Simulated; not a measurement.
**Molecular dynamics of InNH2BrCl (part 1 of 2)**

- system: InNH2BrCl, SMILES [NH2][In]([Cl])[Br]
- method: RKS PBE-d4/def2-SVP

The geometry comes from this level: PBE0-D4/def2-TZVP.

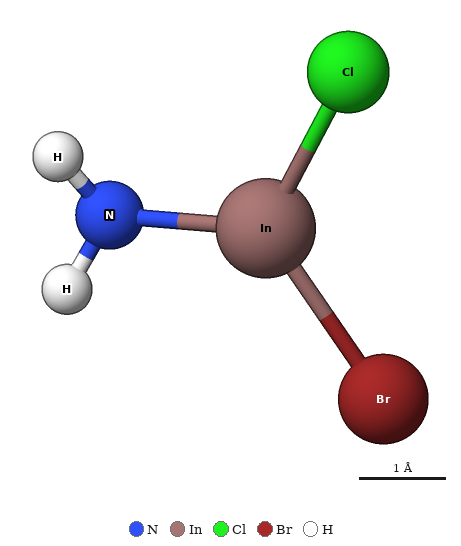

Figure 1. The structure as given in the input (ball-and-stick view, seen at a tilt). Sticks mark near contacts. Bond lengths as drawn: Br–In 2.45 Å, Cl–In 2.31 Å, H–N 1.01 Å and In–N 2.00 Å.

Summary

```json
{"quantity": "outcome", "value": "finished"}
{"quantity": "mean temperature over the second half", "value": "315 K"}
{"quantity": "trajectory", "value": "50 steps, 50 fs"}
{"quantity": "ensemble", "value": "nvt_langevin"}
{"quantity": "temperature in the input", "value": "500 K"}
{"quantity": "time step", "value": "1 fs"}
{"quantity": "potential energy (last step)", "value": "−89237.3482 eV"}
{"quantity": "mean-field energy (last step)", "value": "−89237.2018 eV"}
{"quantity": "dispersion energy (last step)", "value": "−0.1464 eV"}
{"quantity": "SCF solution under orbital rotations (last step)", "value": "stable"}
{"quantity": "largest force (length of the vector) (last step)", "value": "1.767 eV/Å"}
{"quantity": "dipole moment (last step)", "value": "2.77 D"}
{"quantity": "hardware", "value": "4 threads of Arm Neoverse V2, 23 GiB of memory available, shared host"}
{"quantity": "wall time", "value": "49 s (CPU time 2.9 min)"}
{"quantity": "peak memory", "value": "0.39 GiB"}
```

Remarks

So short a trajectory is not equilibrated. The logged temperature at the start can lie below the typed one, since it is counted over all degrees of freedom. The temperature stays far from the 500 K of the thermostat over the second half: the run isn't equilibrated.

Input
```yaml
crystal:
  periodic: [false, false, false]
  atoms:
    - {symbol: N, position_ang: [-0.146830, 1.231001, -0.201853]}
    - {symbol: In, position_ang: [0.148741, -0.739851, -0.023149]}
    - {symbol: Cl, position_ang: [2.257480, -1.549985, 0.467216]}
    - {symbol: Br, position_ang: [-1.599061, -2.371161, -0.538497]}
    - {symbol: H, position_ang: [-1.098377, 1.547879, -0.080276]}
    - {symbol: H, position_ang: [0.480047, 1.818218, 0.330358]}
basis:
  gaussian: {orbitals: def2-SVP}
hamiltonian: {xc: {name: PBE}, dispersion: d4}
md: {timestep: 1 fs, n_steps: 50, ensemble: nvt_langevin, temperature: 500, initial_velocities: maxwell_boltzmann, friction: 0.01, seed: 349}
```

Launch command:
```bash
dft run in.yaml --threads 4 --pin off --events-out ev --progress --plain --max-ram 10444MiB
```

Output
```
Functional definition: PBE
  name "PBE"
  cite "Perdew, Burke & Ernzerhof, Phys. Rev. Lett. 77, 3865 (1996) doi:10.1103/PhysRevLett.77.3865"
  parent pbe
  parameter kappa = 0.804
  parameter beta = 0.06672455060314922
  exchange = pbe_x(kappa = kappa, mu = beta*pi^2/3)
  correlation = pbe_c(beta = beta)
1144 factors; their error is unknown
mean field evaluation 1: about -89227.3683 eV, gradient 6.7e1 eV
mean field evaluation 2: about -89154.6613 eV, gradient 1.4e2 eV
mean field evaluation 4: about -89236.3205 eV, gradient 1.9e1 eV
mean field evaluation 8: about -89237.3185 eV, gradient 2.0e-1 eV
mean field evaluation 16: about -89237.2389 eV, gradient 1.3e-3 eV
mean field -89237.23891120 eV, -3279.4080428136 hartree, gradient 5.4e-5 eV, S^2 0.000000; 0 other end points of the search recorded, 0 dependent functions left out
the calculation of the forces begins
reference -89237.23895569 eV, -3279.4080444487 hartree; 41, 41 occupied and 59, 59 virtual orbitals, 1144 factors
md step     0: t =     0.00 fs  T =   416.7 K  F+E_penalty+E_count = -89237.39042500 eV  E_kin = 0.323150 eV  (27 SCF iters)
these checks for a lower state are left out or cut short: starts, cluster_reference, orbital_swaps, neighbouring_geometries, increment
1144 factors; their error is unknown
mean field -89237.24353841 eV, -3279.4082128604 hartree, gradient 1.8e-5 eV, S^2 0.000000; 0 other end points of the search recorded, 0 dependent functions left out
the calculation of the forces begins
reference -89237.24358290 eV, -3279.4082144955 hartree; 41, 41 occupied and 59, 59 virtual orbitals, 1144 factors
md step     1: t =     1.00 fs  T =   417.8 K  F+E_penalty+E_count = -89237.39508779 eV  E_kin = 0.324038 eV  (29 SCF iters, 3 dispersion substeps)
[... from here on the SCF iterations and repeated set-up lines of each step are left out, up to the last step ...]
md step     2: t =     2.00 fs  T =   381.9 K  F+E_penalty+E_count = -89237.38909687 eV  E_kin = 0.296177 eV  (29 SCF iters, 3 dispersion substeps)
md step     3: t =     3.00 fs  T =   310.2 K  F+E_penalty+E_count = -89237.37287755 eV  E_kin = 0.240610 eV  (29 SCF iters, 3 dispersion substeps)
md step     4: t =     4.00 fs  T =   279.7 K  F+E_penalty+E_count = -89237.36013210 eV  E_kin = 0.216924 eV  (29 SCF iters, 3 dispersion substeps)
md step     5: t =     5.00 fs  T =   193.3 K  F+E_penalty+E_count = -89237.35749763 eV  E_kin = 0.149893 eV  (30 SCF iters, 3 dispersion substeps)
md step     6: t =     6.00 fs  T =   184.8 K  F+E_penalty+E_count = -89237.35648310 eV  E_kin = 0.143329 eV  (29 SCF iters, 3 dispersion substeps)
md step     7: t =     7.00 fs  T =   163.8 K  F+E_penalty+E_count = -89237.34711245 eV  E_kin = 0.127003 eV  (29 SCF iters, 3 dispersion substeps)
md step     8: t =     8.00 fs  T =   156.7 K  F+E_penalty+E_count = -89237.33970265 eV  E_kin = 0.121526 eV  (28 SCF iters, 3 dispersion substeps)
md step     9: t =     9.00 fs  T =   181.6 K  F+E_penalty+E_count = -89237.34634259 eV  E_kin = 0.140841 eV  (29 SCF iters, 3 dispersion substeps)
md step    10: t =    10.00 fs  T =   204.0 K  F+E_penalty+E_count = -89237.35957113 eV  E_kin = 0.158213 eV  (29 SCF iters, 3 dispersion substeps)
md step    11: t =    11.00 fs  T =   191.9 K  F+E_penalty+E_count = -89237.36202900 eV  E_kin = 0.148830 eV  (29 SCF iters, 3 dispersion substeps)
md step    12: t =    12.00 fs  T =   203.6 K  F+E_penalty+E_count = -89237.35361757 eV  E_kin = 0.157931 eV  (29 SCF iters, 3 dispersion substeps)
md step    13: t =    13.00 fs  T =   176.0 K  F+E_penalty+E_count = -89237.34410480 eV  E_kin = 0.136486 eV  (28 SCF iters, 3 dispersion substeps)
md step    14: t =    14.00 fs  T =   177.8 K  F+E_penalty+E_count = -89237.34600187 eV  E_kin = 0.137884 eV  (28 SCF iters, 3 dispersion substeps)
md step    15: t =    15.00 fs  T =   173.1 K  F+E_penalty+E_count = -89237.35563792 eV  E_kin = 0.134280 eV  (28 SCF iters, 3 dispersion substeps)
md step    16: t =    16.00 fs  T =   146.8 K  F+E_penalty+E_count = -89237.36039909 eV  E_kin = 0.113849 eV  (28 SCF iters, 3 dispersion substeps)
md step    17: t =    17.00 fs  T =   188.5 K  F+E_penalty+E_count = -89237.36041838 eV  E_kin = 0.146188 eV  (29 SCF iters, 3 dispersion substeps)
md step    18: t =    18.00 fs  T =   186.8 K  F+E_penalty+E_count = -89237.35561402 eV  E_kin = 0.144844 eV  (29 SCF iters, 3 dispersion substeps)
md step    19: t =    19.00 fs  T =   208.2 K  F+E_penalty+E_count = -89237.35523022 eV  E_kin = 0.161446 eV  (29 SCF iters, 3 dispersion substeps)
md step    20: t =    20.00 fs  T =   243.9 K  F+E_penalty+E_count = -89237.35880668 eV  E_kin = 0.189149 eV  (28 SCF iters, 3 dispersion substeps)
md step    21: t =    21.00 fs  T =   231.9 K  F+E_penalty+E_count = -89237.35431347 eV  E_kin = 0.179846 eV  (29 SCF iters, 3 dispersion substeps)
md step    22: t =    22.00 fs  T =   257.1 K  F+E_penalty+E_count = -89237.34152700 eV  E_kin = 0.199384 eV  (28 SCF iters, 3 dispersion substeps)
md step    23: t =    23.00 fs  T =   238.0 K  F+E_penalty+E_count = -89237.32123945 eV  E_kin = 0.184569 eV  (29 SCF iters, 3 dispersion substeps)
md step    24: t =    24.00 fs  T =   225.4 K  F+E_penalty+E_count = -89237.29831347 eV  E_kin = 0.174844 eV  (30 SCF iters, 3 dispersion substeps)
md step    25: t =    25.00 fs  T =   209.5 K  F+E_penalty+E_count = -89237.28352005 eV  E_kin = 0.162451 eV  (31 SCF iters, 3 dispersion substeps)
md step    26: t =    26.00 fs  T =   214.7 K  F+E_penalty+E_count = -89237.29048769 eV  E_kin = 0.166488 eV  (30 SCF iters, 3 dispersion substeps)
md step    27: t =    27.00 fs  T =   271.5 K  F+E_penalty+E_count = -89237.31570972 eV  E_kin = 0.210565 eV  (30 SCF iters, 3 dispersion substeps)
md step    28: t =    28.00 fs  T =   252.5 K  F+E_penalty+E_count = -89237.34138581 eV  E_kin = 0.195854 eV  (30 SCF iters, 3 dispersion substeps)
md step    29: t =    29.00 fs  T =   287.3 K  F+E_penalty+E_count = -89237.35955374 eV  E_kin = 0.222786 eV  (29 SCF iters, 3 dispersion substeps)
md step    30: t =    30.00 fs  T =   341.8 K  F+E_penalty+E_count = -89237.37516662 eV  E_kin = 0.265060 eV  (29 SCF iters, 3 dispersion substeps)
md step    31: t =    31.00 fs  T =   347.0 K  F+E_penalty+E_count = -89237.39622207 eV  E_kin = 0.269107 eV  (29 SCF iters, 3 dispersion substeps)
md step    32: t =    32.00 fs  T =   361.1 K  F+E_penalty+E_count = -89237.41531708 eV  E_kin = 0.280031 eV  (28 SCF iters, 3 dispersion substeps)
md step    33: t =    33.00 fs  T =   362.2 K  F+E_penalty+E_count = -89237.40755428 eV  E_kin = 0.280938 eV  (29 SCF iters, 3 dispersion substeps)
md step    34: t =    34.00 fs  T =   322.5 K  F+E_penalty+E_count = -89237.37586830 eV  E_kin = 0.250084 eV  (30 SCF iters, 3 dispersion substeps)
md step    35: t =    35.00 fs  T =   299.3 K  F+E_penalty+E_count = -89237.35873266 eV  E_kin = 0.232108 eV  (29 SCF iters, 3 dispersion substeps)
md step    36: t =    36.00 fs  T =   294.8 K  F+E_penalty+E_count = -89237.36221827 eV  E_kin = 0.228661 eV  (29 SCF iters, 3 dispersion substeps)
md step    37: t =    37.00 fs  T =   303.0 K  F+E_penalty+E_count = -89237.37144197 eV  E_kin = 0.234984 eV  (29 SCF iters, 3 dispersion substeps)
md step    38: t =    38.00 fs  T =   350.9 K  F+E_penalty+E_count = -89237.36627904 eV  E_kin = 0.272125 eV  (29 SCF iters, 3 dispersion substeps)
md step    39: t =    39.00 fs  T =   343.2 K  F+E_penalty+E_count = -89237.34732089 eV  E_kin = 0.266177 eV  (29 SCF iters, 3 dispersion substeps)
md step    40: t =    40.00 fs  T =   375.6 K  F+E_penalty+E_count = -89237.34403530 eV  E_kin = 0.291280 eV  (29 SCF iters, 3 dispersion substeps)
md step    41: t =    41.00 fs  T =   365.5 K  F+E_penalty+E_count = -89237.36019522 eV  E_kin = 0.283431 eV  (28 SCF iters, 3 dispersion substeps)
md step    42: t =    42.00 fs  T =   405.2 K  F+E_penalty+E_count = -89237.36303692 eV  E_kin = 0.314232 eV  (29 SCF iters, 3 dispersion substeps)
md step    43: t =    43.00 fs  T =   332.8 K  F+E_penalty+E_count = -89237.33839271 eV  E_kin = 0.258104 eV  (30 SCF iters, 3 dispersion substeps)
md step    44: t =    44.00 fs  T =   266.6 K  F+E_penalty+E_count = -89237.31041207 eV  E_kin = 0.206733 eV  (30 SCF iters, 3 dispersion substeps)
md step    45: t =    45.00 fs  T =   283.0 K  F+E_penalty+E_count = -89237.30230280 eV  E_kin = 0.219456 eV  (29 SCF iters, 3 dispersion substeps)
md step    46: t =    46.00 fs  T =   287.4 K  F+E_penalty+E_count = -89237.31467175 eV  E_kin = 0.222897 eV  (30 SCF iters, 3 dispersion substeps)
md step    47: t =    47.00 fs  T =   302.3 K  F+E_penalty+E_count = -89237.31619734 eV  E_kin = 0.234450 eV  (28 SCF iters, 3 dispersion substeps)
md step    48: t =    48.00 fs  T =   317.2 K  F+E_penalty+E_count = -89237.30375812 eV  E_kin = 0.245993 eV  (30 SCF iters, 3 dispersion substeps)
md step    49: t =    49.00 fs  T =   334.7 K  F+E_penalty+E_count = -89237.31240790 eV  E_kin = 0.259611 eV  (29 SCF iters, 3 dispersion substeps)
these checks for a lower state are left out or cut short: starts, cluster_reference, orbital_swaps, neighbouring_geometries, increment
1144 factors; their error is unknown
mean field -89237.20178318 eV, -3279.4066783841 hartree, gradient 2.3e-5 eV, S^2 0.000000; 0 other end points of the search recorded, 0 dependent functions left out
the calculation of the forces begins
reference -89237.20182767 eV, -3279.4066800192 hartree; 41, 41 occupied and 59, 59 virtual orbitals, 1144 factors
1144 factors; their error is unknown
mean field evaluation 416: about -89237.1594 eV, gradient 6.5e0 eV
mean field -89237.20178318 eV, -3279.4066783841 hartree, gradient 2.2e-5 eV, S^2 0.000000; 1 other end points of the search recorded, 0 dependent functions left out
the calculation of the forces begins
reference -89237.20182767 eV, -3279.4066800192 hartree; 41, 41 occupied and 59, 59 virtual orbitals, 1144 factors
md step    50: t =    50.00 fs  T =   370.8 K  F+E_penalty+E_count = -89237.34813561 eV  E_kin = 0.287598 eV  (29 SCF iters, 3 dispersion substeps)
```

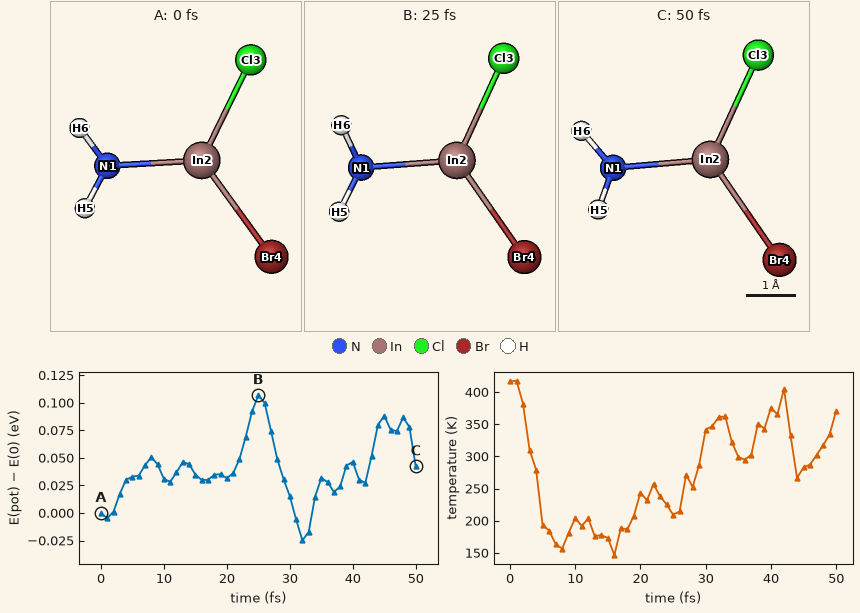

Figure 2. Frames of the molecular dynamics (ball-and-stick, seen on its broad side) above the curves, on which the letters mark them. The trajectory kept here has 51 frames over 50 fs. The temperature starts at 417 K, ranges from 147 to 418 K and averages 315 K over the second half. The potential energy ends 0.042 eV above its first value. After an unweighted best fit of the last frame on the first, the root-mean-square displacement is 0.15 Å.

```
Total energy: -89237.34818010 eV, -3279.4120583715 hartree
Atom 0 at    -0.238358     1.285485    -0.294418 Å, force    -0.664950    -1.506734    -0.640877 eV/Å
Atom 1 at     0.185209    -0.731935    -0.021684 Å, force     0.231236     0.475459    -0.032427 eV/Å
Atom 2 at     2.367685    -1.410976     0.606421 Å, force    -0.111626    -0.031823    -0.052220 eV/Å
Atom 3 at    -1.523809    -2.429577    -0.705139 Å, force     0.123053     0.109141     0.075776 eV/Å
Atom 4 at    -1.221427     1.359648    -0.009949 Å, force    -0.028631     0.530130     0.027481 eV/Å
Atom 5 at     0.337645     2.008251     0.105566 Å, force     0.450919     0.423827     0.622267 eV/Å
Dipole moment:    -0.230031     0.496274     0.185387 e Å
```

Trajectory as extended XYZ (Å, eV, eV/Å), 51 frames, from step=0 to step=50
```
6
Properties=species:S:1:pos:R:3:forces:R:3 step=0 time_fs=0.0 energy=-89237.39043 temperature=416.7
N    -0.1468    1.2310   -0.2019    0.1271   0.0320  -0.5183
In    0.1487   -0.7399   -0.0231   -0.1382  -0.0272   0.0773
Cl    2.2575   -1.5500    0.4672    0.6271  -0.2394   0.1301
Br   -1.5991   -2.3712   -0.5385   -0.3951  -0.3685  -0.1304
H    -1.0984    1.5479   -0.0803   -0.6471   0.2106   0.0795
H     0.4800    1.8182    0.3304    0.4263   0.3924   0.3618
6
Properties=species:S:1:pos:R:3:forces:R:3 step=1 time_fs=1.0 energy=-89237.39509 temperature=417.8
N    -0.1458    1.2298   -0.2041   -0.1814   0.2831  -0.3669
In    0.1468   -0.7411   -0.0221   -0.0549  -0.0061   0.0953
Cl    2.2569   -1.5454    0.4726    0.6334  -0.2487   0.1338
Br   -1.5957   -2.3715   -0.5425   -0.4250  -0.3915  -0.1387
H    -1.1169    1.5216   -0.0854   -0.1582   0.1548   0.0505
H     0.4766    1.8352    0.3257    0.1861   0.2085   0.2260
6
Properties=species:S:1:pos:R:3:forces:R:3 step=2 time_fs=2.0 energy=-89237.38910 temperature=381.9
N    -0.1442    1.2282   -0.2072   -0.3332   0.6698  -0.1062
In    0.1450   -0.7423   -0.0214    0.0328   0.0063   0.1182
Cl    2.2566   -1.5411    0.4777    0.6366  -0.2567   0.1364
Br   -1.5922   -2.3720   -0.5465   -0.4549  -0.4146  -0.1474
H    -1.1337    1.4960   -0.0884    0.2996   0.1279   0.0239
H     0.4764    1.8558    0.3232   -0.1809  -0.1327  -0.0249
6
Properties=species:S:1:pos:R:3:forces:R:3 step=3 time_fs=3.0 energy=-89237.37288 temperature=310.2
N    -0.1427    1.2270   -0.2097   -0.3990   0.9493   0.0921
In    0.1434   -0.7434   -0.0209    0.1241   0.0132   0.1400
Cl    2.2570   -1.5373    0.4824    0.6297  -0.2602   0.1366
Br   -1.5887   -2.3725   -0.5504   -0.4836  -0.4376  -0.1561
H    -1.1461    1.4712   -0.0898    0.6062   0.1557   0.0119
H     0.4766    1.8724    0.3224   -0.4773  -0.4203  -0.2245
6
Properties=species:S:1:pos:R:3:forces:R:3 step=4 time_fs=4.0 energy=-89237.36013 temperature=279.7
N    -0.1413    1.2260   -0.2114   -0.3949   0.9507   0.1122
In    0.1422   -0.7446   -0.0206    0.2097   0.0168   0.1531
Cl    2.2578   -1.5337    0.4871    0.6186  -0.2614   0.1366
Br   -1.5854   -2.3728   -0.5542   -0.5095  -0.4592  -0.1636
H    -1.1512    1.4465   -0.0927    0.6562   0.2521   0.0271
H     0.4749    1.8799    0.3198   -0.5801  -0.4990  -0.2654
6
Properties=species:S:1:pos:R:3:forces:R:3 step=5 time_fs=5.0 energy=-89237.35750 temperature=193.3
N    -0.1402    1.2252   -0.2129   -0.2578   0.7037  -0.0280
In    0.1413   -0.7458   -0.0204    0.2719   0.0322   0.1560
Cl    2.2581   -1.5303    0.4917    0.6154  -0.2643   0.1389
Br   -1.5825   -2.3729   -0.5574   -0.5343  -0.4815  -0.1708
H    -1.1472    1.4267   -0.0973    0.3938   0.3863   0.0667
H     0.4703    1.8781    0.3159   -0.4890  -0.3764  -0.1628
6
Properties=species:S:1:pos:R:3:forces:R:3 step=6 time_fs=6.0 energy=-89237.35648 temperature=184.8
N    -0.1402    1.2242   -0.2145   -0.0330   0.2910  -0.2926
In    0.1405   -0.7471   -0.0201    0.3110   0.0522   0.1525
Cl    2.2579   -1.5271    0.4959    0.6176  -0.2674   0.1425
Br   -1.5801   -2.3726   -0.5601   -0.5586  -0.5058  -0.1778
H    -1.1366    1.4145   -0.1002   -0.1142   0.5184   0.1151
H     0.4627    1.8690    0.3110   -0.2228  -0.0885   0.0603
6
Properties=species:S:1:pos:R:3:forces:R:3 step=7 time_fs=7.0 energy=-89237.34711 temperature=163.8
N    -0.1408    1.2228   -0.2154    0.1264  -0.1229  -0.5853
In    0.1398   -0.7483   -0.0199    0.3310   0.0672   0.1488
Cl    2.2573   -1.5238    0.5002    0.6248  -0.2710   0.1466
Br   -1.5778   -2.3722   -0.5627   -0.5817  -0.5304  -0.1852
H    -1.1266    1.4092   -0.1011   -0.6058   0.6101   0.1533
H     0.4539    1.8574    0.3080    0.1053   0.2470   0.3217
6
Properties=species:S:1:pos:R:3:forces:R:3 step=8 time_fs=8.0 energy=-89237.33970 temperature=156.7
N    -0.1424    1.2208   -0.2158    0.1031  -0.3350  -0.7649
In    0.1395   -0.7495   -0.0197    0.3297   0.0794   0.1499
Cl    2.2566   -1.5204    0.5043    0.6380  -0.2755   0.1509
Br   -1.5756   -2.3718   -0.5650   -0.6016  -0.5537  -0.1931
H    -1.1229    1.4108   -0.0995   -0.8206   0.6150   0.1551
H     0.4441    1.8484    0.3100    0.3515   0.4698   0.5020
6
Properties=species:S:1:pos:R:3:forces:R:3 step=9 time_fs=9.0 energy=-89237.34634 temperature=181.6
N    -0.1447    1.2180   -0.2169   -0.0592  -0.1972  -0.7146
In    0.1395   -0.7510   -0.0195    0.3139   0.0807   0.1568
Cl    2.2563   -1.5169    0.5085    0.6522  -0.2797   0.1542
Br   -1.5738   -2.3719   -0.5673   -0.6171  -0.5746  -0.2007
H    -1.1258    1.4182   -0.0919   -0.6751   0.5236   0.1153
H     0.4372    1.8433    0.3178    0.3852   0.4471   0.4890
6
Properties=species:S:1:pos:R:3:forces:R:3 step=10 time_fs=10.0 energy=-89237.35957 temperature=204.0
N    -0.1462    1.2142   -0.2187   -0.4174   0.2568  -0.4533
In    0.1397   -0.7525   -0.0194    0.2879   0.0558   0.1691
Cl    2.2559   -1.5133    0.5129    0.6697  -0.2849   0.1574
Br   -1.5721   -2.3724   -0.5698   -0.6270  -0.5909  -0.2074
H    -1.1358    1.4292   -0.0812   -0.1488   0.3370   0.0254
H     0.4341    1.8410    0.3301    0.2357   0.2263   0.3087
6
Properties=species:S:1:pos:R:3:forces:R:3 step=11 time_fs=11.0 energy=-89237.36203 temperature=191.9
N    -0.1476    1.2107   -0.2216   -0.7655   0.8373  -0.0871
In    0.1399   -0.7538   -0.0196    0.2623   0.0256   0.1859
Cl    2.2558   -1.5098    0.5171    0.6808  -0.2875   0.1593
Br   -1.5706   -2.3731   -0.5722   -0.6349  -0.6062  -0.2141
H    -1.1487    1.4425   -0.0731    0.4518   0.1142  -0.0844
H     0.4308    1.8403    0.3471    0.0056  -0.0834   0.0404
6
Properties=species:S:1:pos:R:3:forces:R:3 step=12 time_fs=12.0 energy=-89237.35362 temperature=203.6
N    -0.1500    1.2076   -0.2259   -0.7539   1.4177   0.3311
In    0.1401   -0.7551   -0.0196    0.2369   0.0028   0.2018
Cl    2.2562   -1.5068    0.5212    0.6833  -0.2856   0.1594
Br   -1.5691   -2.3737   -0.5742   -0.6439  -0.6243  -0.2213
H    -1.1548    1.4584   -0.0667    0.7435  -0.0638  -0.1645
H     0.4283    1.8386    0.3683   -0.2658  -0.4469  -0.3065
6
Properties=species:S:1:pos:R:3:forces:R:3 step=13 time_fs=13.0 energy=-89237.34410 temperature=176.0
N    -0.1531    1.2048   -0.2307   -0.6766   1.7714   0.5979
In    0.1401   -0.7566   -0.0197    0.2138  -0.0012   0.2141
Cl    2.2566   -1.5041    0.5250    0.6809  -0.2807   0.1587
Br   -1.5673   -2.3743   -0.5760   -0.6572  -0.6468  -0.2291
H    -1.1546    1.4765   -0.0624    0.7999  -0.2068  -0.2262
H     0.4223    1.8330    0.3847   -0.3607  -0.6358  -0.5154
```
